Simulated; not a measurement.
**Molecular dynamics of CH6ClFSi2 (part 1 of 2)**

System: CH6ClFSi2, SMILES FC([SiH3])([SiH3])Cl.
Method: RKS BLYP/def2-SVP.

The geometry comes from this level: PBE0-D4/def2-TZVP. Figures and captions count atoms from 1; the log counts them from 0 in places.

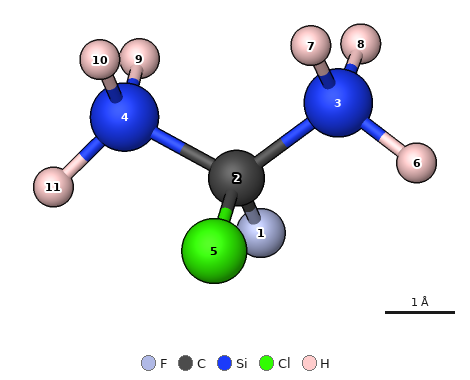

Fig. 1: The starting structure (ball-and-stick view, seen at a tilt; atoms are numbered from 1 in the order of the input).

**Input file**
```yaml
crystal:
  periodic: [false, false, false]
  atoms:
    - {symbol: F, position_ang: [-1.645730, 0.964198, 0.105095]}
    - {symbol: C, position_ang: [-0.330241, 0.591563, -0.121495]}
    - {symbol: Si, position_ang: [0.514486, 0.250011, 1.555252]}
    - {symbol: Si, position_ang: [-0.298569, -0.820037, -1.405273]}
    - {symbol: Cl, position_ang: [0.526765, 1.986552, -0.861060]}
    - {symbol: H, position_ang: [0.441565, 1.480403, 2.377161]}
    - {symbol: H, position_ang: [1.920457, -0.134674, 1.284731]}
    - {symbol: H, position_ang: [-0.200304, -0.869993, 2.219252]}
    - {symbol: H, position_ang: [-1.042026, -1.977719, -0.845567]}
    - {symbol: H, position_ang: [1.118074, -1.190699, -1.636902]}
    - {symbol: H, position_ang: [-0.939178, -0.336805, -2.650594]}
basis:
  gaussian: {orbitals: def2-SVP}
hamiltonian: {xc: {name: BLYP}}
md: {timestep: 1 fs, n_steps: 20, ensemble: nve, temperature: 1500, initial_velocities: maxwell_boltzmann, seed: 106}
```

Launched with:
```bash
dft run in.yaml --threads 4 --pin off --events-out ev --progress --plain --max-ram 10444MiB
```

**Log**
```
Functional definition: BLYP
  name "BLYP"
  cite "Becke, Phys. Rev. A 38, 3098 (1988) doi:10.1103/PhysRevA.38.3098"
  cite "Lee, Yang & Parr, Phys. Rev. B 37, 785 (1988) doi:10.1103/PhysRevB.37.785"
  parameter beta = 0.0042
  parameter a = 0.04918
  parameter b = 0.132
  parameter c = 0.2533
  parameter d = 0.349
  exchange = b88_x(beta = beta)
  correlation = lyp_c(a = a, b = b, c = c, d = d)
1241 factors; their error is unknown
mean field evaluation 1: about -32112.4819 eV, gradient 3.3e1 eV
mean field evaluation 2: about -32109.1855 eV, gradient 5.1e1 eV
mean field evaluation 4: about -32115.4367 eV, gradient 1.0e0 eV
mean field evaluation 8: about -32115.4368 eV, gradient 5.4e-2 eV
mean field evaluation 16: about -32115.3369 eV, gradient 1.0e-5 eV
mean field -32115.33692853 eV, -1180.2168635663 hartree, gradient 1.0e-5 eV, S^2 0.000000; 0 other end points of the search recorded, 0 dependent functions left out
the calculation of the forces begins
reference -32115.33729286 eV, -1180.2168769552 hartree; 33, 33 occupied and 79, 79 virtual orbitals, 1241 factors
md step     0: t =     0.00 fs  T =  1500.0 K  F+E_penalty+E_count = -32115.33692853 eV  E_kin = 1.745010 eV  conserved = -32113.59191855 eV  (27 SCF iters)
these checks for a lower state are left out or cut short: starts, cluster_reference, orbital_swaps, neighbouring_geometries, increment
1241 factors; their error is unknown
mean field -32115.20187214 eV, -1180.2119003354 hartree, gradient 1.9e-5 eV, S^2 0.000000; 0 other end points of the search recorded, 0 dependent functions left out
[... from here on the field's lines of each further geometry are left out, up to the last ...]
md step     1: t =     1.00 fs  T =  1386.7 K  F+E_penalty+E_count = -32115.20187214 eV  E_kin = 1.613184 eV  conserved = -32113.58868797 eV  (29 SCF iters)
md step     2: t =     2.00 fs  T =  1152.5 K  F+E_penalty+E_count = -32114.91814871 eV  E_kin = 1.340725 eV  conserved = -32113.57742410 eV  (29 SCF iters)
md step     3: t =     3.00 fs  T =   935.8 K  F+E_penalty+E_count = -32114.65744734 eV  E_kin = 1.088596 eV  conserved = -32113.56885132 eV  (29 SCF iters)
md step     4: t =     4.00 fs  T =   835.1 K  F+E_penalty+E_count = -32114.54450474 eV  E_kin = 0.971486 eV  conserved = -32113.57301906 eV  (28 SCF iters)
md step     5: t =     5.00 fs  T =   810.8 K  F+E_penalty+E_count = -32114.52433292 eV  E_kin = 0.943208 eV  conserved = -32113.58112458 eV  (30 SCF iters)
md step     6: t =     6.00 fs  T =   766.7 K  F+E_penalty+E_count = -32114.47486540 eV  E_kin = 0.891975 eV  conserved = -32113.58289060 eV  (30 SCF iters)
md step     7: t =     7.00 fs  T =   666.4 K  F+E_penalty+E_count = -32114.35506033 eV  E_kin = 0.775225 eV  conserved = -32113.57983524 eV  (30 SCF iters)
md step     8: t =     8.00 fs  T =   535.6 K  F+E_penalty+E_count = -32114.19941765 eV  E_kin = 0.623039 eV  conserved = -32113.57637870 eV  (30 SCF iters)
md step     9: t =     9.00 fs  T =   415.4 K  F+E_penalty+E_count = -32114.05733578 eV  E_kin = 0.483284 eV  conserved = -32113.57405148 eV  (29 SCF iters)
md step    10: t =    10.00 fs  T =   339.2 K  F+E_penalty+E_count = -32113.96676841 eV  E_kin = 0.394562 eV  conserved = -32113.57220679 eV  (30 SCF iters)
md step    11: t =    11.00 fs  T =   334.5 K  F+E_penalty+E_count = -32113.95947540 eV  E_kin = 0.389138 eV  conserved = -32113.57033693 eV  (30 SCF iters)
md step    12: t =    12.00 fs  T =   425.3 K  F+E_penalty+E_count = -32114.06472695 eV  E_kin = 0.494826 eV  conserved = -32113.56990082 eV  (30 SCF iters)
md step    13: t =    13.00 fs  T =   613.4 K  F+E_penalty+E_count = -32114.28678421 eV  E_kin = 0.713563 eV  conserved = -32113.57322118 eV  (30 SCF iters)
md step    14: t =    14.00 fs  T =   854.3 K  F+E_penalty+E_count = -32114.57373093 eV  E_kin = 0.993815 eV  conserved = -32113.57991629 eV  (30 SCF iters)
md step    15: t =    15.00 fs  T =  1064.9 K  F+E_penalty+E_count = -32114.82536084 eV  E_kin = 1.238856 eV  conserved = -32113.58650489 eV  (30 SCF iters)
md step    16: t =    16.00 fs  T =  1166.7 K  F+E_penalty+E_count = -32114.94626180 eV  E_kin = 1.357300 eV  conserved = -32113.58896215 eV  (30 SCF iters)
md step    17: t =    17.00 fs  T =  1139.0 K  F+E_penalty+E_count = -32114.90919599 eV  E_kin = 1.325065 eV  conserved = -32113.58413147 eV  (29 SCF iters)
md step    18: t =    18.00 fs  T =  1051.0 K  F+E_penalty+E_count = -32114.79717017 eV  E_kin = 1.222657 eV  conserved = -32113.57451325 eV  (28 SCF iters)
md step    19: t =    19.00 fs  T =  1015.6 K  F+E_penalty+E_count = -32114.75310610 eV  E_kin = 1.181442 eV  conserved = -32113.57166436 eV  (29 SCF iters)
the calculation of the forces begins
reference -32114.81889806 eV, -1180.1978262975 hartree; 33, 33 occupied and 79, 79 virtual orbitals, 1241 factors
1241 factors; their error is unknown
mean field evaluation 192: about -32114.8185 eV, gradient 1.2e-4 eV
mean field -32114.81851356 eV, -1180.1978121675 hartree, gradient 2.2e-5 eV, S^2 0.000000; 1 other end points of the search recorded, 0 dependent functions left out
the calculation of the forces begins
reference -32114.81889806 eV, -1180.1978262976 hartree; 33, 33 occupied and 79, 79 virtual orbitals, 1241 factors
md step    20: t =    20.00 fs  T =  1065.4 K  F+E_penalty+E_count = -32114.81851356 eV  E_kin = 1.239417 eV  conserved = -32113.57909642 eV  (28 SCF iters)
```

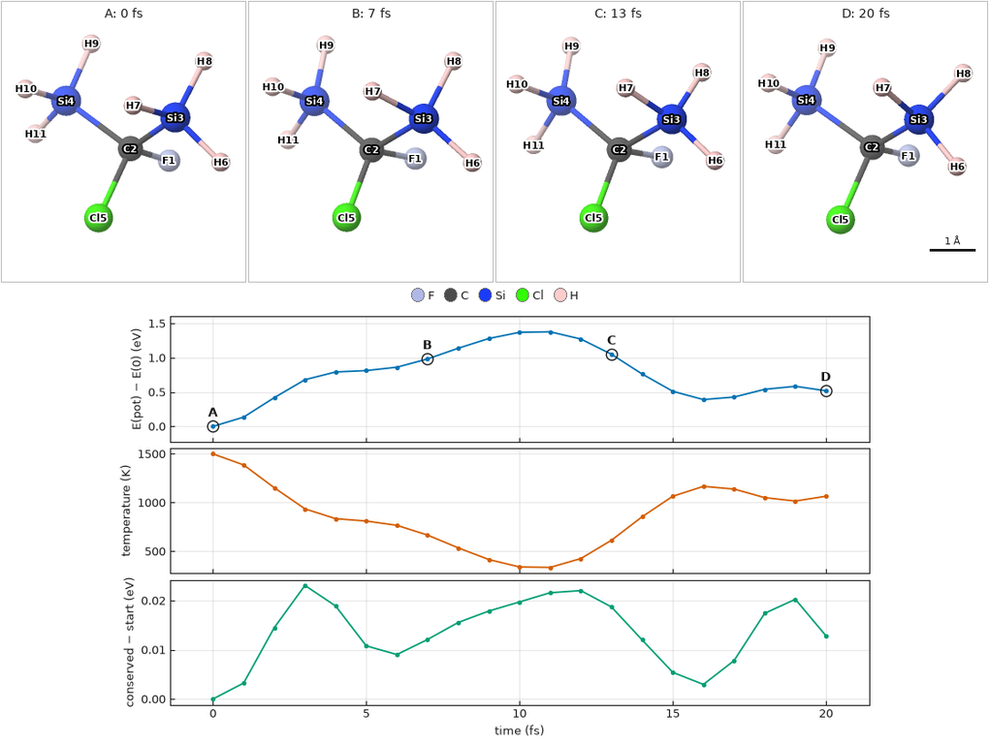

Fig. 2: Frames of the molecular dynamics (ball-and-stick, seen at a tilt) above the curves, on which the letters mark them. The trajectory kept here has 21 frames over 20 fs. The temperature starts at 1500 K, ranges from 335 to 1500 K and averages 824 K over the second half. The potential energy ends 0.518 eV above its first value. The conserved quantity stays within 0.023 eV. After an unweighted best fit of the last frame on the first, the root-mean-square displacement is 0.25 Å.

```
Total energy: -32114.81889806 eV, -1180.1978262976 hartree
Atom 0 at    -1.632027     0.835341     0.087504 Å, force    -0.262799     0.433097     0.283105 eV/Å
Atom 1 at    -0.256754     0.570835    -0.077974 Å, force    -0.654624    -0.470134    -1.311280 eV/Å
Atom 2 at     0.524180     0.310333     1.595589 Å, force    -0.031465    -0.776423     2.444972 eV/Å
Atom 3 at    -0.355760    -0.847506    -1.460921 Å, force    -1.204886     1.446222     1.012895 eV/Å
Atom 4 at     0.540470     2.030529    -0.857556 Å, force     0.173178     0.180994    -0.165362 eV/Å
Atom 5 at     0.882717     1.582277     2.433384 Å, force    -0.450329    -0.674260    -0.681750 eV/Å
Atom 6 at     1.833217    -0.487185     1.513494 Å, force    -0.553069     0.212586    -0.131328 eV/Å
Atom 7 at    -0.625081    -0.547544     2.358433 Å, force     1.270473     0.760993    -0.581521 eV/Å
Atom 8 at    -1.269493    -1.947921    -1.125309 Å, force    -0.404175    -0.239935     0.230656 eV/Å
Atom 9 at     0.912433    -1.325347    -1.674802 Å, force     2.655288    -1.159293    -0.399370 eV/Å
Atom 10 at    -0.727744    -0.090096    -2.640797 Å, force    -0.537593     0.286155    -0.701017 eV/Å
Dipole moment:     0.120630    -0.244526    -0.029946 e Å
```

**Trajectory as extended XYZ (Å, eV, eV/Å), 19 of the 21 frames kept, from step=0 to step=20**
```
11
Properties=species:S:1:pos:R:3:forces:R:3 step=0 time_fs=0.0 energy=-32115.33693 temperature=1500.0
F    -1.6457    0.9642    0.1051   -0.8443   0.0965   0.1970
C    -0.3302    0.5916   -0.1215    0.1206  -0.4603   0.1332
Si    0.5145    0.2500    1.5553    0.0531  -0.0482   0.1799
Si   -0.2986   -0.8200   -1.4053   -0.0275  -0.1543  -0.1137
Cl    0.5268    1.9866   -0.8611    0.5865   0.9147  -0.4917
H     0.4416    1.4804    2.3772   -0.0114   0.1941   0.1715
H     1.9205   -0.1347    1.2847    0.2589  -0.0739   0.0159
H    -0.2003   -0.8700    2.2193   -0.1092  -0.1858   0.1605
H    -1.0420   -1.9777   -0.8456   -0.1380  -0.2237   0.0554
H     1.1181   -1.1907   -1.6369    0.2314  -0.1101  -0.0841
H    -0.9392   -0.3368   -2.6506   -0.1200   0.0511  -0.2240
11
Properties=species:S:1:pos:R:3:forces:R:3 step=1 time_fs=1.0 energy=-32115.20187 temperature=1386.7
F    -1.6415    0.9566    0.1053   -0.8641   0.1378   0.0978
C    -0.3240    0.5927   -0.1463    0.0600  -0.4916   1.0384
Si    0.5173    0.2571    1.5600   -0.5149  -0.4014   0.2496
Si   -0.2993   -0.8192   -1.4025   -1.0578   0.3258  -0.1026
Cl    0.5252    1.9846   -0.8579    0.6808   1.0986  -0.6563
H     0.4393    1.5009    2.4044    0.0867  -0.1632  -0.0987
H     1.8953   -0.1932    1.2484    0.3174   0.0240   0.1335
H    -0.2407   -0.8933    2.2218    0.2327   0.3637  -0.0991
H    -1.0544   -1.9684   -0.9189   -0.3887  -0.6040   0.3723
H     1.0501   -1.1756   -1.6170    1.6723  -0.4886  -0.3424
H    -0.9439   -0.3236   -2.6182   -0.2244   0.1989  -0.5925
11
Properties=species:S:1:pos:R:3:forces:R:3 step=2 time_fs=2.0 energy=-32114.91815 temperature=1152.5
F    -1.6377    0.9491    0.1055   -0.8590   0.1695  -0.0017
C    -0.3178    0.5935   -0.1703   -0.0439  -0.4841   1.9044
Si    0.5199    0.2640    1.5649   -0.8832  -0.7254   0.2244
Si   -0.3005   -0.8183   -1.3998   -2.1725   0.6952  -0.1140
Cl    0.5237    1.9830   -0.8550    0.7739   1.2808  -0.8174
H     0.4378    1.5199    2.4307    0.1740  -0.4564  -0.3308
H     1.8731   -0.2516    1.2133    0.2781   0.1529   0.2689
H    -0.2788   -0.9132    2.2234    0.5038   0.7792  -0.2740
H    -1.0705   -1.9649   -0.9886   -0.5649  -0.8630   0.5953
H     0.9981   -1.1653   -1.6004    3.0758  -0.8674  -0.5852
H    -0.9508   -0.3085   -2.5915   -0.2820   0.3188  -0.8699
11
Properties=species:S:1:pos:R:3:forces:R:3 step=3 time_fs=3.0 energy=-32114.65745 temperature=935.8
F    -1.6344    0.9416    0.1057   -0.8365   0.1918  -0.0979
C    -0.3116    0.5939   -0.1928   -0.1677  -0.4408   2.7059
Si    0.5222    0.2707    1.5699   -1.0699  -1.0349   0.0951
Si   -0.3023   -0.8171   -1.3971   -2.7729   0.7035  -0.2909
Cl    0.5225    1.9818   -0.8523    0.8608   1.4550  -0.9696
H     0.4381    1.5345    2.4538    0.2453  -0.6553  -0.5023
H     1.8536   -0.3084    1.1808    0.1740   0.3094   0.4158
H    -0.3121   -0.9255    2.2223    0.6898   1.0517  -0.3673
H    -1.0920   -1.9696   -1.0527   -0.5869  -0.8980   0.7046
H     0.9756   -1.1632   -1.5894    3.7219  -1.0560  -0.7020
H    -0.9604   -0.2904   -2.5732   -0.2579   0.3735  -0.9914
11
Properties=species:S:1:pos:R:3:forces:R:3 step=4 time_fs=4.0 energy=-32114.54451 temperature=835.1
F    -1.6315    0.9343    0.1059   -0.8044   0.2059  -0.1872
C    -0.3055    0.5940   -0.2131   -0.2880  -0.3690   3.4205
Si    0.5242    0.2771    1.5749   -1.1257  -1.3345  -0.1195
Si   -0.3052   -0.8157   -1.3945   -2.4583   0.2357  -0.7259
Cl    0.5215    1.9809   -0.8498    0.9372   1.6147  -1.1075
H     0.4406    1.5429    2.4722    0.2986  -0.7513  -0.6048
H     1.8358   -0.3623    1.1523    0.0502   0.4784   0.5610
H    -0.3388   -0.9279    2.2178    0.7937   1.1963  -0.3934
H    -1.1192   -1.9829   -1.1100   -0.4331  -0.6922   0.7267
H     0.9887   -1.1712   -1.5851    3.1725  -0.9268  -0.6339
H    -0.9725   -0.2687   -2.5643   -0.1426   0.3427  -0.9360
11
Properties=species:S:1:pos:R:3:forces:R:3 step=6 time_fs=6.0 energy=-32114.47487 temperature=766.7
F    -1.6269    0.9199    0.1059   -0.7364   0.2181  -0.3308
C    -0.2942    0.5932   -0.2449   -0.4601  -0.1863   4.5175
Si    0.5269    0.2883    1.5846   -1.0155  -1.8531  -0.7241
Si   -0.3130   -0.8129   -1.3903   -0.5844  -1.3199  -2.0454
Cl    0.5203    1.9805   -0.8458    1.0449   1.8631  -1.3243
H     0.4547    1.5380    2.4911    0.3544  -0.6398  -0.5975
H     1.8006   -0.4549    1.1126   -0.1178   0.7742   0.7879
H    -0.3692   -0.8978    2.1977    0.7670   1.1518  -0.2848
H    -1.1832   -2.0259   -1.2039    0.1601   0.0869   0.6906
H     1.0928   -1.2104   -1.5929    0.3378  -0.1683  -0.2316
H    -0.9990   -0.2164   -2.5715    0.2500   0.0733  -0.4576
```

Timing: the run behind this (11 atoms in its input) took 12 s of wall time on 4 threads of AMD EPYC 9R45. The host was shared, and the program was a development build.
